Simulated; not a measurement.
# GaH6NSi2: one molecule under many settings

How do the results and run time of GaH6NSi2 respond when the settings are drawn wide?

Computed with an electronic-structure code, Gaussian basis. Level: the settings change from run to run.

## 1. The geometry

An earlier PBE0-D4 in a triple-zeta def2 set relaxation fixed the geometry.

SMILES `[NH]1[SiH2][SiH2][GaH]1`, 10 atoms, charge 0, spin multiplicity 1.

Atoms are counted from 1 here; the program's logs count them from 0.

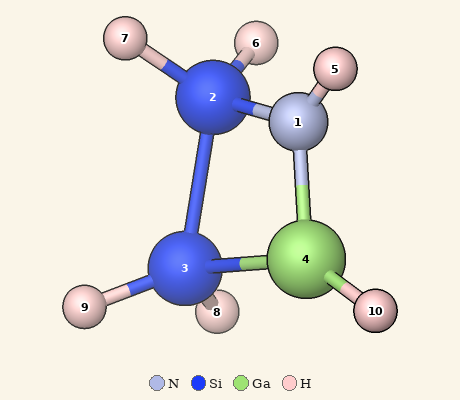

The structure; nitrogen light blue, silicon blue, gallium green, hydrogen pink; atoms are numbered from 1 in the order of the file.

## 2. wB97X-V/def2-mTZVPP

Input file in.yaml:

```yaml
crystal:
  periodic: [false, false, false]
  atoms:
    - {symbol: N, position_ang: [-0.218089, 0.803883, -1.131416]}
    - {symbol: Si, position_ang: [-0.669335, 0.944365, 0.542488]}
    - {symbol: Si, position_ang: [0.400947, -1.087886, 1.044322]}
    - {symbol: Ga, position_ang: [0.745046, -0.775690, -1.319800]}
    - {symbol: H, position_ang: [-0.456077, 1.481665, -1.841131]}
    - {symbol: H, position_ang: [-2.145268, 0.976826, 0.765115]}
    - {symbol: H, position_ang: [-0.112981, 2.156302, 1.213827]}
    - {symbol: H, position_ang: [-0.465445, -2.218214, 1.476396]}
    - {symbol: H, position_ang: [1.590981, -1.023826, 1.935755]}
    - {symbol: H, position_ang: [1.330212, -1.257425, -2.685546]}
basis:
  gaussian: {orbitals: def2-mTZVPP}
hamiltonian: {xc: {name: wB97X-V}}
```

Run with:

```bash
$ dft run in.yaml --threads 4 --pin off --events-out ev --progress --plain --max-ram 10444MiB
```

The log of the run:

```text
Functional definition: wB97X-V
  name "wB97X-V"
  cite "Mardirossian & Head-Gordon, Phys. Chem. Chem. Phys. 16, 9904 (2014) doi:10.1039/C3CP54374A"
  cite "Becke, J. Chem. Phys. 107, 8554 (1997) doi:10.1063/1.475007"
  cite "Vydrov & Van Voorhis, J. Chem. Phys. 133, 244103 (2010) doi:10.1063/1.3521275"
  parameter omega = 0.3/bohr
  parameter cx = 0.167
  parameter cx1 = 0.603
  parameter cx2 = 1.194
  parameter css0 = 0.556
  parameter css1 = -0.257
  parameter cos0 = 1.219
  parameter cos1 = -1.850
  parameter b = 6.0
  parameter c = 0.01
  exchange = spin_sum(e_x_unif_sr(omega)*poly(b97_u_x, 1 - cx, cx1, cx2)) + cx*exact_x_sr(omega) + exact_x_lr(omega)
  correlation = spin_sum(e_c_pw_same_spin*poly(b97_u_same, css0, css1))
      + integral(e_c_pw_opposite_spin*poly(b97_u_opposite, cos0, cos1)) + vv10(b, c)
1394 factors; their error is unknown
408 factors; integrals over basis functions are off by at most 3.3e-6 eV
mean field evaluation 1: about -69708.5936 eV, gradient 5.6e1 eV
mean field evaluation 2: about -69704.6795 eV, gradient 7.0e1 eV
mean field evaluation 4: about -69714.4833 eV, gradient 9.8e-1 eV
mean field evaluation 8: about -69714.4906 eV, gradient 4.7e-2 eV
mean field evaluation 16: about -69714.7045 eV, gradient 4.0e-5 eV
mean field -69714.70447363 eV, -2561.9681350821 hartree, gradient 4.0e-5 eV, S^2 0.000000; 0 other end points of the search recorded, 0 dependent functions left out
reference -69714.70447115 eV, -2561.9681349909 hartree; 36, 36 occupied and 108, 108 virtual orbitals, 1394 factors
Total energy: -69714.70447115 eV, -2561.9681349909 hartree
```

Run time: 6.5 s. Hardware: 4 threads of Arm Neoverse V1, shared host; peak memory 0.45 GiB.

## 3. PBE0-DH/aug-pcseg-2

This run has unrestricted orbitals, density fitting with def2-universal-jkfit.

in.yaml, as its differences from that of step 2:

```diff
@@ -14,3 +14,5 @@
 basis:
-  gaussian: {orbitals: def2-mTZVPP}
-hamiltonian: {xc: {name: wB97X-V}}
+  gaussian: {orbitals: aug-pcseg-2, fitting: {mean_field: def2-universal-jkfit}}
+magnetization: {spin_polarized: true, initial_magnetization: 0}
+hamiltonian: {xc: {name: PBE0-DH}}
+output: {forces: true}
```

Launched as before.

The log of the run, cut to the lines that bear on the results:

```text
Functional definition: PBE0-DH
  name "PBE0-DH"
  cite "Brémond & Adamo, J. Chem. Phys. 135, 024106 (2011) doi:10.1063/1.3604569"
  cite "Perdew, Burke & Ernzerhof, Phys. Rev. Lett. 77, 3865 (1996) doi:10.1103/PhysRevLett.77.3865"
[...]
707 factors; integrals over basis functions are off by at most 1.2e0 eV
[...]
mean field -69701.52299936 eV, -2561.4837248373 hartree, gradient 9.0e-6 eV, S^2 0.000000; 0 other end points of the search recorded, 0 dependent functions left out
20 core orbitals not correlated: weight in the atoms' cores, before any rotation towards them, 1.000 or more for the frozen orbitals, at most 0.000 for the correlated occupied ones
reference -69701.52303582 eV, -2561.4837261771 hartree; 16, 16 occupied and 307, 307 virtual orbitals, 707 factors
second order -21.20737814 eV of doubles, -0.00000000 eV of singles
[...]
Total energy: -69704.17395808 eV, -2561.5811457736 hartree
Atom 0 at    -0.218089     0.803883    -1.131416 Å, force    -0.003180     0.007549    -0.005398 eV/Å
Atom 1 at    -0.669335     0.944365     0.542488 Å, force    -0.018134     0.053526    -0.054279 eV/Å
Atom 2 at     0.400947    -1.087886     1.044322 Å, force     0.019983    -0.051563     0.041192 eV/Å
Atom 3 at     0.745046    -0.775690    -1.319800 Å, force    -0.043285     0.099205    -0.064398 eV/Å
Atom 4 at    -0.456077     1.481665    -1.841131 Å, force     0.049571    -0.135196     0.133477 eV/Å
Atom 5 at    -2.145268     0.976826     0.765115 Å, force     0.105810    -0.001342    -0.019013 eV/Å
Atom 6 at    -0.112981     2.156302     1.213827 Å, force    -0.040406    -0.085244    -0.050962 eV/Å
Atom 7 at    -0.465445    -2.218214     1.476396 Å, force     0.059224     0.081490    -0.031864 eV/Å
Atom 8 at     1.590981    -1.023826     1.935755 Å, force    -0.084373    -0.001209    -0.064372 eV/Å
Atom 9 at     1.330212    -1.257425    -2.685546 Å, force    -0.045210     0.032785     0.115617 eV/Å
Dipole moment:     0.055736    -0.015807    -0.209578 e Å
```

Run time: 49 s. Hardware: 4 threads of Arm Neoverse V1, shared host; peak memory 1.5 GiB.

Largest force 0.196 eV/Å, dipole 1.04 D, ⟨S²⟩ 0.000.

## 4. B97M-V/def2-TZVPP

Options: atoms shaken by 0.08 Å.

Input file in.yaml:

```yaml
crystal:
  periodic: [false, false, false]
  atoms:
    - {symbol: N, position_ang: [-0.216283, 0.894287, -1.155877]}
    - {symbol: Si, position_ang: [-0.759516, 0.887021, 0.565709]}
    - {symbol: Si, position_ang: [0.512785, -1.243710, 0.915613]}
    - {symbol: Ga, position_ang: [0.734826, -0.628556, -1.354284]}
    - {symbol: H, position_ang: [-0.593697, 1.420021, -1.796495]}
    - {symbol: H, position_ang: [-2.256678, 1.009826, 0.667438]}
    - {symbol: H, position_ang: [-0.081022, 2.213826, 1.136391]}
    - {symbol: H, position_ang: [-0.491338, -2.166842, 1.649301]}
    - {symbol: H, position_ang: [1.679714, -0.952484, 1.863603]}
    - {symbol: H, position_ang: [1.309830, -1.195805, -2.631013]}
basis:
  gaussian: {orbitals: def2-TZVPP}
hamiltonian: {xc: {name: B97M-V}}
```

Same command.

The log of the run, cut to the lines that bear on the results:

```text
Functional definition: B97M-V
  name "B97M-V"
  cite "Mardirossian & Head-Gordon, J. Chem. Phys. 142, 074111 (2015) doi:10.1063/1.4907719"
  cite "Becke, J. Chem. Phys. 107, 8554 (1997) doi:10.1063/1.475007"
  cite "Vydrov & Van Voorhis, J. Chem. Phys. 133, 244103 (2010) doi:10.1063/1.3521275"
  # Of w^i u^j: cxij and so on, Table III.
[...]
  gx(w, u) = cx00 + cx01*u + cx02*u^2 + (cx10 + cx11*u)*w
  gss(w, u) = css00 + css02*u^2 + css10*w + (css32*w^3 + css42*w^4)*u^2
  gos(w, u) = cos00 + cos01*u + cos03*u^3 + cos10*w + cos32*w^3*u^2
[...]
      + integral(e_c_pw_mod_opposite_spin*gos(b97_w_opposite, b97_u_opposite)) + vv10(b, c)
1453 factors; their error is unknown
[...]
mean field -69707.85331780 eV, -2561.7163597490 hartree, gradient 1.5e-5 eV, S^2 0.000000; 0 other end points of the search recorded, 0 dependent functions left out
reference -69707.85339158 eV, -2561.7163624605 hartree; 36, 36 occupied and 211, 211 virtual orbitals, 1453 factors
Total energy: -69707.85339158 eV, -2561.7163624605 hartree
```

It took 11 s on 4 threads of Arm Neoverse V1, shared host; peak memory 0.45 GiB.

## 5. B97M-V/def2-mTZVP

This run has charge -1, multiplicity 2, restricted open-shell orbitals, coordinates scaled by 0.96, a grid of angular degree 11.

Input file in.yaml:

```yaml
crystal:
  periodic: [false, false, false]
  atoms:
    - {symbol: N, position_ang: [-0.209365, 0.771728, -1.086159]}
    - {symbol: Si, position_ang: [-0.642561, 0.906590, 0.520788]}
    - {symbol: Si, position_ang: [0.384909, -1.044371, 1.002549]}
    - {symbol: Ga, position_ang: [0.715244, -0.744662, -1.267008]}
    - {symbol: H, position_ang: [-0.437834, 1.422398, -1.767485]}
    - {symbol: H, position_ang: [-2.059458, 0.937753, 0.734511]}
    - {symbol: H, position_ang: [-0.108462, 2.070050, 1.165274]}
    - {symbol: H, position_ang: [-0.446827, -2.129486, 1.417340]}
    - {symbol: H, position_ang: [1.527342, -0.982873, 1.858324]}
    - {symbol: H, position_ang: [1.277004, -1.207128, -2.578124]}
basis:
  gaussian: {orbitals: def2-mTZVP, final_grid: {core_spheres: 5, valence_spheres: 4, degree: 11}}
total_charge: -1
magnetization: {spin_polarized: false, initial_magnetization: 1}
hamiltonian: {xc: {name: B97M-V}}
output: {forces: true}
```

Launched as before.

The log of the run, cut to the lines that bear on the results:

```text
Functional definition: B97M-V
  name "B97M-V"
  cite "Mardirossian & Head-Gordon, J. Chem. Phys. 142, 074111 (2015) doi:10.1063/1.4907719"
  cite "Becke, J. Chem. Phys. 107, 8554 (1997) doi:10.1063/1.475007"
  cite "Vydrov & Van Voorhis, J. Chem. Phys. 133, 244103 (2010) doi:10.1063/1.3521275"
  # Of w^i u^j: cxij and so on, Table III.
[...]
  gx(w, u) = cx00 + cx01*u + cx02*u^2 + (cx10 + cx11*u)*w
  gss(w, u) = css00 + css02*u^2 + css10*w + (css32*w^3 + css42*w^4)*u^2
  gos(w, u) = cos00 + cos01*u + cos03*u^3 + cos10*w + cos32*w^3*u^2
[...]
      + integral(e_c_pw_mod_opposite_spin*gos(b97_w_opposite, b97_u_opposite)) + vv10(b, c)
1205 factors; their error is unknown
[...]
mean field -69707.12648388 eV, -2561.6896490954 hartree, gradient 1.8e-5 eV, S^2 0.750000; 4 other end points of the search recorded, 0 dependent functions left out
[...]
Atom 0 at    -0.209365     0.771728    -1.086159 Å, force    -1.021300     1.835316    -0.239213 eV/Å
Atom 1 at    -0.642561     0.906590     0.520788 Å, force     0.315819    -0.561362     0.043434 eV/Å
Atom 2 at     0.384909    -1.044371     1.002549 Å, force     0.432985    -0.298105    -1.147071 eV/Å
Atom 3 at     0.715244    -0.744662    -1.267008 Å, force     1.256641    -2.240174     0.242339 eV/Å
Atom 4 at    -0.437834     1.422398    -1.767485 Å, force    -0.544078     1.444793    -1.351247 eV/Å
Atom 5 at    -2.059458     0.937753     0.734511 Å, force    -1.416711     0.250482     0.397581 eV/Å
Atom 6 at    -0.108462     2.070050     1.165274 Å, force     0.292861     1.242470     0.773312 eV/Å
Atom 7 at    -0.446827    -2.129486     1.417340 Å, force    -0.789291    -1.111454     1.013342 eV/Å
Atom 8 at     1.527342    -0.982873     1.858324 Å, force     0.951495    -0.100936     1.402229 eV/Å
Atom 9 at     1.277004    -1.207128    -2.578124 Å, force     0.521579    -0.461030    -1.134705 eV/Å
Dipole moment:    -0.183613     0.339687    -0.066269 e Å
```

Wall time 12 s (4 threads of Arm Neoverse V1, shared host).

Largest force 2.580 eV/Å.

## 6. SVWN5/x2c-TZVPPall

Options: high accuracy.

Input file in.yaml:

```yaml
crystal:
  periodic: [false, false, false]
  atoms:
    - {symbol: N, position_ang: [-0.218089, 0.803883, -1.131416]}
    - {symbol: Si, position_ang: [-0.669335, 0.944365, 0.542488]}
    - {symbol: Si, position_ang: [0.400947, -1.087886, 1.044322]}
    - {symbol: Ga, position_ang: [0.745046, -0.775690, -1.319800]}
    - {symbol: H, position_ang: [-0.456077, 1.481665, -1.841131]}
    - {symbol: H, position_ang: [-2.145268, 0.976826, 0.765115]}
    - {symbol: H, position_ang: [-0.112981, 2.156302, 1.213827]}
    - {symbol: H, position_ang: [-0.465445, -2.218214, 1.476396]}
    - {symbol: H, position_ang: [1.590981, -1.023826, 1.935755]}
    - {symbol: H, position_ang: [1.330212, -1.257425, -2.685546]}
basis:
  gaussian: {orbitals: x2c-TZVPPall}
hamiltonian: {xc: {name: SVWN5}}
accuracy: high
output: {forces: true}
```

Launched as before.

The log of the run, cut to the lines that bear on the results:

```text
Functional definition: SVWN5
  name "SVWN5"
  cite "Dirac, Proc. Camb. Phil. Soc. 26, 376 (1930) doi:10.1017/S0305004100016108"
  cite "Slater, Phys. Rev. 81, 385 (1951) doi:10.1103/PhysRev.81.385"
  cite "Vosko, Wilk & Nusair, Can. J. Phys. 58, 1200 (1980) doi:10.1139/p80-159"
[...]
4216 factors; integrals over basis functions are off by at most 3.6e-8 eV
[...]
mean field -70112.62713921 eV, -2576.5915233203 hartree, gradient 4.9e-8 eV, S^2 0.000000; 0 other end points of the search recorded, 0 dependent functions left out
[...]
reference -70112.62714349 eV, -2576.5915234775 hartree; 36, 36 occupied and 211, 211 virtual orbitals, 4216 factors
Total energy: -70112.62714349 eV, -2576.5915234775 hartree
Relativity: scalar
Atom 0 at    -0.218089     0.803883    -1.131416 Å, force     0.256748    -0.586136     0.384423 eV/Å
Atom 1 at    -0.669335     0.944365     0.542488 Å, force     0.179344    -0.272545    -0.091050 eV/Å
Atom 2 at     0.400947    -1.087886     1.044322 Å, force    -0.082159     0.306908    -0.434948 eV/Å
Atom 3 at     0.745046    -0.775690    -1.319800 Å, force    -0.140682     0.170195     0.186838 eV/Å
Atom 4 at    -0.456077     1.481665    -1.841131 Å, force    -0.091048     0.298273    -0.373239 eV/Å
Atom 5 at    -2.145268     0.976826     0.765115 Å, force    -0.136987    -0.007116     0.008327 eV/Å
Atom 6 at    -0.112981     2.156302     1.213827 Å, force     0.063416     0.109904     0.052900 eV/Å
Atom 7 at    -0.465445    -2.218214     1.476396 Å, force    -0.069581    -0.109442     0.026172 eV/Å
Atom 8 at     1.590981    -1.023826     1.935755 Å, force     0.113837    -0.002447     0.066797 eV/Å
Atom 9 at     1.330212    -1.257425    -2.685546 Å, force    -0.092888     0.092406     0.173780 eV/Å
Dipole moment:     0.030653     0.021326    -0.194159 e Å
```

It took 18 s on 4 threads of Arm Neoverse V1, shared host; peak memory 1.5 GiB.

Largest force 0.746 eV/Å, dipole 0.95 D.

(Part 1 of 2 ends here.)
